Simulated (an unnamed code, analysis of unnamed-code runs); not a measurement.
## Li2ZnCl4 (Fd-3m): Zn_Li, q = +1

Aim: the structure, spin and electronic states of Zn_Li in Li2ZnCl4 (Fd-3m) with charge +1. The model is a cell of 56 host atoms with 1 Li taken out and 1 Zn put in.

Program: the unnamed code. Level of theory: plane-wave PAW DFT, PBEsol; relaxation and single points of a defect supercell at fixed charge in a uniform background. Results are calculated unless marked as measured.

## Step 1: The starting structure

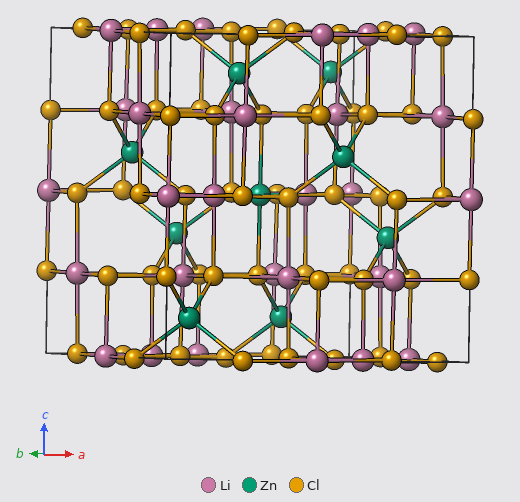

The starting structure, seen slightly off an axis (lithium pink, zinc teal, chlorine orange). Some periodic images of atoms are drawn too.

The cell holds 56 atoms: 15 Li, 9 Zn and 32 Cl. Its edges and angles: a = 10.232 Å, b = 10.232 Å, c = 10.232 Å, α = 90.0°, β = 90.0°, γ = 90.0°. It derives from Li2ZnCl4 (space group Fd-3m). Nearest the centre at fractional (0.625, 0.625, 0.625): Zn12 at 0.00 Å, Cl26 at 2.52 Å, Cl51 at 2.52 Å, Cl48 at 2.52 Å, Cl56 at 2.52 Å, Cl40 at 2.52 Å, Cl44 at 2.52 Å, Li1 at 3.62 Å. The cell carries charge +1.

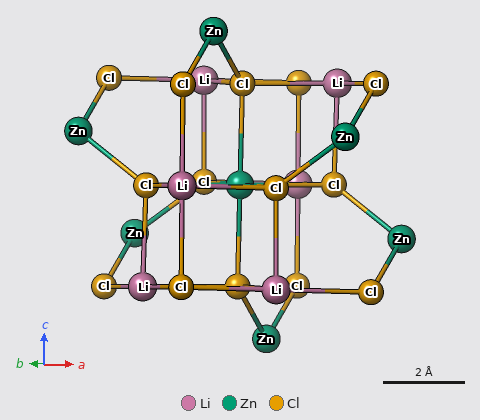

The atoms within 5 Å of the centre.

Screening for the image-charge correction: ε∞ = 3.24, ε0 = 8.04, from a response run on this crystal (DFPT, PBEsol) at that run's own cell.

The cell's shortest repeat is 10.2 Å.

## Step 2: Relaxation, PBEsol

Random displacements of about 0.05 Å break the site symmetry at the start, so that the relaxation can reach a distorted minimum if there is one. Forces are taken at the zone centre alone. The cell holds 1 electron fewer than the neutral one, with a uniform background that keeps it neutral on the whole.

qp1.relax_smeared/input.yaml

```yaml
crystal:
  lattice:
    - [10.23227833, 0.0, 0.0]
    - [0.0, 10.23227833, 0.0]
    - [0.0, 0.0, 10.23227833]
  atoms:
    - { symbol: Li, position: [0.375, 0.375, 0.625] }
    - { symbol: Li, position: [0.375, 0.875, 0.125] }
    - { symbol: Li, position: [0.875, 0.375, 0.125] }
    - { symbol: Li, position: [0.875, 0.875, 0.625] }
    - { symbol: Li, position: [0.375, 0.125, 0.875] }
    - { symbol: Li, position: [0.375, 0.625, 0.375] }
    - { symbol: Li, position: [0.875, 0.125, 0.375] }
    - { symbol: Li, position: [0.875, 0.625, 0.875] }
    - { symbol: Li, position: [0.125, 0.125, 0.625] }
    - { symbol: Li, position: [0.125, 0.625, 0.125] }
    - { symbol: Li, position: [0.625, 0.125, 0.125] }
    - { symbol: Li, position: [0.625, 0.625, 0.625] }
    - { symbol: Li, position: [0.125, 0.375, 0.875] }
    - { symbol: Li, position: [0.125, 0.875, 0.375] }
    - { symbol: Li, position: [0.625, 0.375, 0.375] }
    - { symbol: Li, position: [0.625, 0.875, 0.875] }
    - { symbol: Zn, position: [0.0, 0.0, 0.0] }
    - { symbol: Zn, position: [0.0, 0.5, 0.5] }
    - { symbol: Zn, position: [0.5, 0.0, 0.5] }
    - { symbol: Zn, position: [0.5, 0.5, 0.0] }
    - { symbol: Zn, position: [0.25, 0.25, 0.25] }
    - { symbol: Zn, position: [0.25, 0.75, 0.75] }
    - { symbol: Zn, position: [0.75, 0.25, 0.75] }
    - { symbol: Zn, position: [0.75, 0.75, 0.25] }
    - { symbol: Cl, position: [0.37837204, 0.12162796, 0.12162796] }
    - { symbol: Cl, position: [0.37837204, 0.62162796, 0.62162796] }
    - { symbol: Cl, position: [0.87837204, 0.12162796, 0.62162796] }
    - { symbol: Cl, position: [0.87837204, 0.62162796, 0.12162796] }
    - { symbol: Cl, position: [0.37162796, 0.37162796, 0.87162796] }
    - { symbol: Cl, position: [0.37162796, 0.87162796, 0.37162796] }
    - { symbol: Cl, position: [0.87162796, 0.37162796, 0.37162796] }
    - { symbol: Cl, position: [0.87162796, 0.87162796, 0.87162796] }
    - { symbol: Cl, position: [0.37837204, 0.37837204, 0.37837204] }
    - { symbol: Cl, position: [0.37837204, 0.87837204, 0.87837204] }
    - { symbol: Cl, position: [0.87837204, 0.37837204, 0.87837204] }
    - { symbol: Cl, position: [0.87837204, 0.87837204, 0.37837204] }
    - { symbol: Cl, position: [0.37162796, 0.12837204, 0.62837204] }
    - { symbol: Cl, position: [0.37162796, 0.62837204, 0.12837204] }
    - { symbol: Cl, position: [0.87162796, 0.12837204, 0.12837204] }
    - { symbol: Cl, position: [0.87162796, 0.62837204, 0.62837204] }
    - { symbol: Cl, position: [0.12837204, 0.37162796, 0.62837204] }
    - { symbol: Cl, position: [0.12837204, 0.87162796, 0.12837204] }
    - { symbol: Cl, position: [0.62837204, 0.37162796, 0.12837204] }
    - { symbol: Cl, position: [0.62837204, 0.87162796, 0.62837204] }
    - { symbol: Cl, position: [0.12837204, 0.12837204, 0.87162796] }
    - { symbol: Cl, position: [0.12837204, 0.62837204, 0.37162796] }
    - { symbol: Cl, position: [0.62837204, 0.12837204, 0.37162796] }
    - { symbol: Cl, position: [0.62837204, 0.62837204, 0.87162796] }
    - { symbol: Cl, position: [0.12162796, 0.37837204, 0.12162796] }
    - { symbol: Cl, position: [0.12162796, 0.87837204, 0.62162796] }
    - { symbol: Cl, position: [0.62162796, 0.37837204, 0.62162796] }
    - { symbol: Cl, position: [0.62162796, 0.87837204, 0.12162796] }
    - { symbol: Cl, position: [0.12162796, 0.12162796, 0.37837204] }
    - { symbol: Cl, position: [0.12162796, 0.62162796, 0.87837204] }
    - { symbol: Cl, position: [0.62162796, 0.12162796, 0.87837204] }
    - { symbol: Cl, position: [0.62162796, 0.62162796, 0.37837204] }
  supercell: [1, 1, 1]
  defects: [{ substitution: { at: 11, symbol: Zn } }]
total_charge: 1
basis:
  ecutwfc: 420
  xc_grid: 2
hamiltonian:
  xc: pbesol
  pseudopotentials: { kind: paw, paw: { folder: soft_1 }, xc_functional: pbe }
kpoints:
  mp_grid: { grid: [1, 1, 1] }
scf:
  occupations: { method: fermi_dirac, width: 0.01 }
  max_iter: 100
output:
  forces: true
  charged_corrections: { epsilon: 3.24, static_epsilon: 8.04 }
relax:
  f_tol: 0.01
  max_steps: 80
  random_displacement: { amplitude: 0.05, seed: 1091 }
checkpoint:
  write: "../qp1.relax_smeared.run"
  compress: false
  write_wavefunctions: true
  write_every: 100000
```

Command:

```console
$ dft run input.yaml --threads 4 --pin off --max-ram 7536MiB --backend cpu --events-out ev --progress --plain --runs-dir out
```

Numbers of over 12 decimals in the logs are rounded to 6 here.

Output:

```text
[... repeated set-up lines and file paths are left out, and long positions are rounded to six places ...]
Engine: dft, aarch64-unknown-linux-gnu
Pseudopotentials: kind: paw
Pseudopotential: Li, paw, valence charge 3, recommended cutoff 420 eV (normal), soft_1/Li.paw
Pseudopotential: Zn, paw, valence charge 12, recommended cutoff 420 eV (normal), soft_1/Zn.paw
Pseudopotential: Cl, paw, valence charge 7, recommended cutoff 420 eV (normal), soft_1/Cl.paw
Functional definition: PBEsol
  exchange = pbesol_x
  correlation = pbesol_c
Crystal: 56 atoms, lattice volume = 1071.315 Å³
Basis set: ecut = 420 eV, 20863 PW (Γ), exchange–correlation on 144×144×144 points (8 copies of the dense FFT grid, shifted against one another)
Bands: 244, of which v1, the nominal top of the filled ones, is band 188 counted from 1 (187 counted from 0)
Symmetry: 1 space group operations
k-points: 1
Non-local potential: Li, projectors of the file, l = 0: 3, l = 1: 2, l = 2: 1
Non-local potential: Zn, projectors of the file, l = 0: 2, l = 1: 2, l = 2: 3, l = 3: 1
Non-local potential: Cl, projectors of the file, l = 0: 2, l = 1: 2, l = 2: 1
PAW form: soft (Blöchl's): semilocal exchange-correlation on the pseudo side does not see the compensation charge
PAW frozen core: Zn, regenerated for the run's functional, and the local potential with it (the file was generated under x = pbe(κ = 0.804, μ = 0.219515), c = pbe(β = 0.066725))
PAW frozen core: Cl, regenerated for the run's functional, and the local potential with it (the file was generated under x = pbe(κ = 0.804, μ = 0.219515), c = pbe(β = 0.066725))
PAW one-centre angular grid: Li, 110 points (default); XC on 64 Gauss nodes
PAW one-centre angular grid: Zn, 590 points (default); XC on 64 Gauss nodes
PAW one-centre angular grid: Cl, 110 points (default); XC on 64 Gauss nodes
Initial density: superposition of atomic densities (chi_scale 0.1, normalization cell, long waves kept (reshape's long-wave potential 0.30 eV rms))
Initial wavefunctions: pseudopotential atomic-orbital guess
Functional: x = pbesol(κ = 0.804, μ = 0.123457), c = pbesol(β = 0.046)
SCF iter   1: F=—  HF=-66627.055866 eV  |F-HF|=—  |Δ(HF+E_count)|=         —  Δρ=9.18e-2  dr2=5.61e1  ethr=3.10e-3  ⟨swp⟩=7.0  Hψ=1148  notcnv=0  defer=40
preconditioner: auto → Resta (q_TF=auto, 2.291 Å⁻¹)  ε∞=3.4  [insulator: Δε(μ)=2.853 eV  Ē_g=13.744 eV  σ=0.010 eV  W_gap=1.00  n_scr=202 (ndim 8)  ℏωp=21.1 eV  f_vac=0.000  D(μ)=0.00/eV (n_scr^D=0)  ε∞_Penn≈3.4]
SCF iter   2: F=—  HF=-66608.305142 eV  |F-HF|=—  |Δ(HF+E_count)|=    1.88e1  Δρ=1.39e-2  dr2=2.20e0  ethr=3.10e-3  ⟨swp⟩=4.0  Hψ=623  notcnv=0  defer=47
SCF iter   3: F=—  HF=-66606.389361 eV  |F-HF|=—  |Δ(HF+E_count)|=    1.92e0  Δρ=1.17e-2  dr2=1.47e0  ethr=5.84e-4  ⟨swp⟩=2.0  Hψ=347  notcnv=0  defer=47
SCF iter   4: F=—  HF=-66606.288571 eV  |F-HF|=—  |Δ(HF+E_count)|=   1.01e-1  Δρ=5.95e-3  dr2=2.21e-1  ethr=3.90e-4  ⟨swp⟩=3.0  Hψ=440  notcnv=0  defer=47
SCF iter   5: F=—  HF=-66606.414710 eV  |F-HF|=—  |Δ(HF+E_count)|=   1.26e-1  Δρ=2.07e-3  dr2=4.63e-2  ethr=5.87e-5  ⟨swp⟩=3.0  Hψ=440  notcnv=0  defer=47
SCF iter   6: F=—  HF=-66606.405742 eV  |F-HF|=—  |Δ(HF+E_count)|=   8.97e-3  Δρ=1.42e-3  dr2=1.18e-2  ethr=1.23e-5  ⟨swp⟩=3.0  Hψ=355  notcnv=0  defer=47
SCF iter   7: F=—  HF=-66606.402501 eV  |F-HF|=—  |Δ(HF+E_count)|=   3.24e-3  Δρ=5.50e-4  dr2=1.85e-3  ethr=3.15e-6  ⟨swp⟩=2.0  Hψ=431  notcnv=0  defer=47
SCF iter   8: F=—  HF=-66606.405736 eV  |F-HF|=—  |Δ(HF+E_count)|=   3.23e-3  Δρ=4.04e-4  dr2=8.79e-4  ethr=4.91e-7  ⟨swp⟩=2.0  Hψ=347  notcnv=0  defer=47
SCF iter   9: F=—  HF=-66606.405553 eV  |F-HF|=—  |Δ(HF+E_count)|=   1.83e-4  Δρ=1.32e-4  dr2=9.53e-5  ethr=2.34e-7  ⟨swp⟩=2.0  Hψ=254  notcnv=0  defer=47
SCF iter  10: F=—  HF=-66606.405530 eV  |F-HF|=—  |Δ(HF+E_count)|=   2.37e-5  Δρ=2.17e-5  dr2=2.94e-6  ethr=2.54e-8  ⟨swp⟩=2.0  Hψ=284  notcnv=0  defer=47
SCF iter  11: F=-66606.405532 eV  HF=-66606.405531 eV  |F-HF|=2.41e-7  |Δ(HF+E_count)|=   1.92e-6  Δρ=6.24e-6  dr2=2.71e-7  ethr=6.65e-10  ⟨swp⟩=4.0  Hψ=750  notcnv=0
SCF 1 converged in 11 iterations: F = -66606.405532 eV  dr2 = 2.71e-7
  greatest PAW one-centre occupation: 1.000 electrons in one spin orbital (limit 2), on the Li atom at site 2 (counted from 0), in its partial waves of l = 0
relax step   1: F+E_penalty+E_count = -66606.40553174 eV  Δ(F+E_penalty+E_count) = +0.000e0 eV  max|allowed force component| = 6.790e-1 eV/Å  Δτ_max = 0.0000 Å  (11 SCF iters, dr2 threshold 2.50e-6 eV, accepted)
[... the SCF cycles and remarks between the steps are left out from here to the last step ...]
relax step   2: F+E_penalty+E_count = -66606.73694990 eV  Δ(F+E_penalty+E_count) = -3.314e-1 eV  max|allowed force component| = 3.779e-1 eV/Å  Δτ_max = 0.0966 Å  (6 SCF iters, dr2 threshold 2.88e-5 eV, accepted)
relax step   3: F+E_penalty+E_count = -66606.84689431 eV  Δ(F+E_penalty+E_count) = -1.099e-1 eV  max|allowed force component| = 3.755e-2 eV/Å  Δτ_max = 0.0886 Å  (7 SCF iters, dr2 threshold 8.92e-6 eV, accepted)
SCF iter   1: F=—  HF=-66606.847699 eV  |F-HF|=—  |Δ(HF+E_count)|=         —  Δρ=6.84e-4  dr2=3.10e-3  ethr=3.16e-5  ⟨swp⟩=5.0  Hψ=595  notcnv=0  defer=47
SCF iter   2: F=—  HF=-66606.847442 eV  |F-HF|=—  |Δ(HF+E_count)|=   2.56e-4  Δρ=3.62e-4  dr2=8.48e-4  ethr=8.24e-7  ⟨swp⟩=2.0  Hψ=455  notcnv=0  defer=47
SCF iter   3: F=—  HF=-66606.847379 eV  |F-HF|=—  |Δ(HF+E_count)|=   6.35e-5  Δρ=6.56e-5  dr2=3.54e-5  ethr=2.25e-7  ⟨swp⟩=2.0  Hψ=384  notcnv=0  defer=47
SCF iter   4: F=—  HF=-66606.849341 eV  |F-HF|=—  |Δ(HF+E_count)|=   1.96e-3  Δρ=3.69e-5  dr2=1.06e-5  ethr=9.41e-9  ⟨swp⟩=2.0  Hψ=385  notcnv=0  defer=47
SCF iter   5: F=—  HF=-66606.849339 eV  |F-HF|=—  |Δ(HF+E_count)|=   2.31e-6  Δρ=1.09e-5  dr2=1.59e-6  ethr=2.82e-9  ⟨swp⟩=2.0  Hψ=338  notcnv=0  defer=47
SCF iter   6: F=—  HF=-66606.849339 eV  |F-HF|=—  |Δ(HF+E_count)|=   1.23e-7  Δρ=4.53e-6  dr2=2.87e-7  ethr=4.22e-10  ⟨swp⟩=2.0  Hψ=307  notcnv=0  defer=47
SCF iter   7: F=-66606.849339 eV  HF=-66606.849339 eV  |F-HF|=4.30e-8  |Δ(HF+E_count)|=   2.92e-8  Δρ=2.30e-6  dr2=3.61e-8  ethr=2.66e-11  ⟨swp⟩=4.0  Hψ=765  notcnv=0
SCF 4 converged in 7 iterations: F = -66606.849339 eV  dr2 = 3.61e-8
relax step   4: F+E_penalty+E_count = -66606.84933888 eV  Δ(F+E_penalty+E_count) = -2.445e-3 eV  max|allowed force component| = 3.427e-3 eV/Å  Δτ_max = 0.0164 Å  (7 SCF iters, accepted)
NSCF: frozen V_eff on 1 k-points
the band table was solved once a step of the walk had ended and its energy, with any forces and stress, was formed, with the checks that follow a solve (1333 applications of the Hamiltonian). They found nothing against the state; [...]
SCF converged after 7 iterations
Free energy (F): -66606.849339 eV
Harris-Foulkes:  -66606.849339 eV  (|F-HF|=4.30e-8)
Internal energy: -66606.849339 eV  (E = F + TS)
E sigma→0 (E₀):  -66606.849339 eV
Fermi energy:    4.242865 eV
--- Per-component energies (eV) ---
  E_band       = -2015.706456
  E_kinetic    = 6446.807589
  E_local      = -30392.866135  (includes V_loc(G=0)·N_el)
  E_nonlocal   = 8137.386337
  E_hartree    = 11141.244225
  E_xc         = -4227.191088
  E_vxc        = -4335.849017  (∫ρ·V_xc dr)
  E_paw        = -37630.296980  (= ΣΔE_a)
  E_vpaw       = -4153.660982  (= ΣTr[D̂ρ^β])
  E_aug_tail   = 0.005114  (compensation charges beyond the density's cutoff)
  E_ewald      = -20091.624433
  E_core_change = 9.686033  (= ΣΔE_core)
  E_smearing   = -0.000000  (= −TS)
  E_closure    = -0.000000  (closes the sum)
  E_deformation_potential = 10.827639  (in the stress; not in F)
  Σ components = -66606.849339   (vs F -66606.849339, Δ=0.00e0)
--- Forces (eV/Å), atoms counted from 1 ---
  atom   1  Li    -0.00181312    -0.00023397     0.00125642
  atom   2  Li    -0.00241726     0.00124517     0.00052747
  [... 3 atoms left out ...]
  atom   6  Li    -0.00172637     0.00015496    -0.00177872
  [... 5 atoms left out ...]
  atom  12  Zn     0.00030226     0.00193341    -0.00311655
  [... 2 atoms left out ...]
  atom  15  Li     0.00065972    -0.00167319    -0.00161068
  [... 10 atoms left out ...]
  atom  26  Cl    -0.00052331     0.00034188     0.00029904
  [... 13 atoms left out ...]
  atom  40  Cl     0.00183862    -0.00050355    -0.00042497
  [... 3 atoms left out ...]
  atom  44  Cl     0.00001795     0.00123517     0.00140706
  [... 3 atoms left out ...]
  atom  48  Cl    -0.00137664    -0.00046321     0.00342705
  [... 2 atoms left out ...]
  atom  51  Cl     0.00104921    -0.00128114     0.00020587
  [... 4 atoms left out ...]
  atom  56  Cl    -0.00121209    -0.00081072     0.00117310
  max |Σ_I F_I| component: 2.01e-5 eV/Å
--- Charged-cell corrections in eV (Makov–Payne, q = +1.000 e, ε = 8.040) ---
  F (periodic)     = -66606.849339  (uncorrected; the corrections below are reported, never added to it)
  E_corr1          = +0.248312  (monopole, q²α_M/2εL)
  F Makov-Payne    = -66606.601027  (F + E_corr1; no measured alignment; for a localised charge, not one spread in a band: unchecked)
  no potential alignment in this run, which stands beside a crystal: run the host's input off dft write-host-input, and read the two finished runs by dft place-levels (neither reads a slab, a wire or a sheet, whose cell leaves a vacuum)
--- Band table (eV) ---
  k-point 0: bands = ["-40.5563", "-40.5561", "-40.5555", "-40.5552", [... 236 left out ...] "12.0578", "12.0581", "12.0715", "12.0719"]
--- Relaxed structure (4 steps of the walk, 4 accepted, 0 SCFs on fresh bases) ---
  F+E_penalty+E_count = -66606.84933888 eV   max|allowed force component| = 3.427e-3 eV/Å
  atoms:
    - { symbol: Li, position: [0.369464, 0.369091, 0.620071] }
    - { symbol: Li, position: [0.373702, 0.876361, 0.124910] }
    [... 3 atoms left out ...]
    - { symbol: Li, position: [0.369559, 0.620123, 0.369337] }
    [... 5 atoms left out ...]
    - { symbol: Zn, position: [0.625036, 0.624702, 0.625046] }
    [... 2 atoms left out ...]
    - { symbol: Li, position: [0.620331, 0.369283, 0.369254] }
    [... 10 atoms left out ...]
    - { symbol: Cl, position: [0.384830, 0.621783, 0.621908] }
    [... 13 atoms left out ...]
    - { symbol: Cl, position: [0.865340, 0.627875, 0.627983] }
    [... 3 atoms left out ...]
    - { symbol: Cl, position: [0.628199, 0.865030, 0.627910] }
    [... 3 atoms left out ...]
    - { symbol: Cl, position: [0.628233, 0.627878, 0.865179] }
    [... 2 atoms left out ...]
    - { symbol: Cl, position: [0.621995, 0.384526, 0.621846] }
    [... 4 atoms left out ...]
    - { symbol: Cl, position: [0.622071, 0.621769, 0.384630] }
```

Elapsed: 28 s, on 4 threads of Arm Neoverse V1, shared host; peak memory 1.1 GiB.

The steps of the relaxation:

```csv
step,energy less that of the first step (eV),largest force component (eV/Å)
1,0.0000,0.6790
2,-0.3314,0.3779
3,-0.4414,0.0376
4,-0.4438,0.0034
```

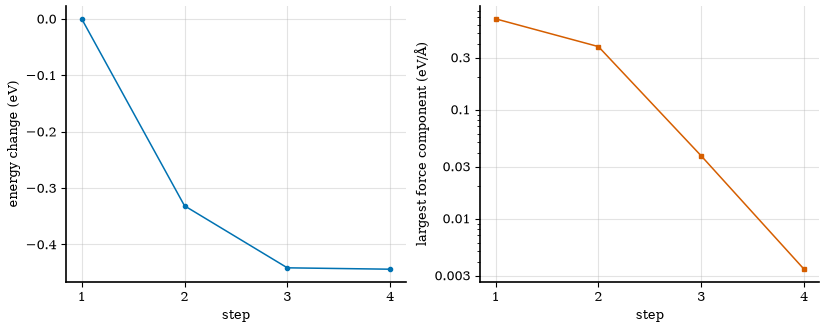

Energy and largest force along the relaxation.

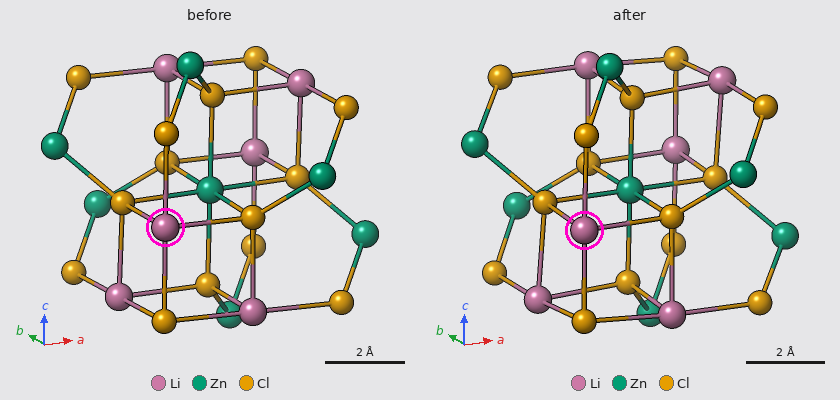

Before and after: the atoms that start within 5 Å of the centre. Li1, which moves most, is ringed if it is among them.

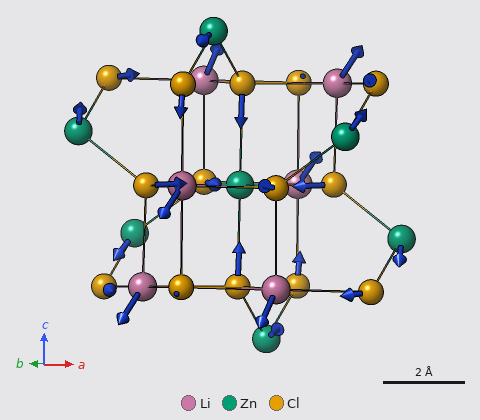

Displacements in the relaxation from the typed sites near the centre, exaggerated, the mean shift taken out; the longest in the cell stands for 0.10 Å.

The atoms that moved most (Å, from the sites as typed, ahead of the random displacement, the mean shift of all atoms taken out):

```csv
atom,dx,dy,dz,length
Li1,-0.058,-0.059,-0.050,0.096
Li8,0.059,0.050,0.057,0.096
Li15,-0.049,-0.057,-0.058,0.095
Li4,0.058,0.057,0.049,0.095
Li6,-0.057,-0.048,-0.057,0.094
Li16,0.048,0.057,0.056,0.093
Cl44,-0.003,-0.066,-0.004,0.066
Cl40,-0.066,-0.003,-0.003,0.066
```

The largest force component ends at 0.0034 eV/Å, within the tolerance of 0.01 eV/Å. The energy fell by 0.44 eV, counted from the randomly displaced start.

Neighbours of Zn12 at the end:

```csv
atom,distance (Å)
Cl48,2.458
Cl51,2.458
Cl26,2.458
Cl40,2.459
Cl44,2.459
Cl56,2.460
Li16,3.698
Li6,3.699
Li1,3.699
Li15,3.699
Li8,3.700
Li4,3.701
```

[end of part 1 of 2]

[Logs are printed without paths, hosts, clocks, repeated set-up lines and the standing remarks that a program may print on its own settings, such as how far it seeks lower states.]

[Hosts, paths, dates, database ids (printed as entryN), source tags and the programs' standing remarks are cut or masked in the printed files.]

[A defect's name tells the site on which it was built; relaxed atoms can leave that site.]

[For some hosts the program warned that the k-mesh of the response run may be too coarse for force constants and the static dielectric constant; such warnings are not shown here.]
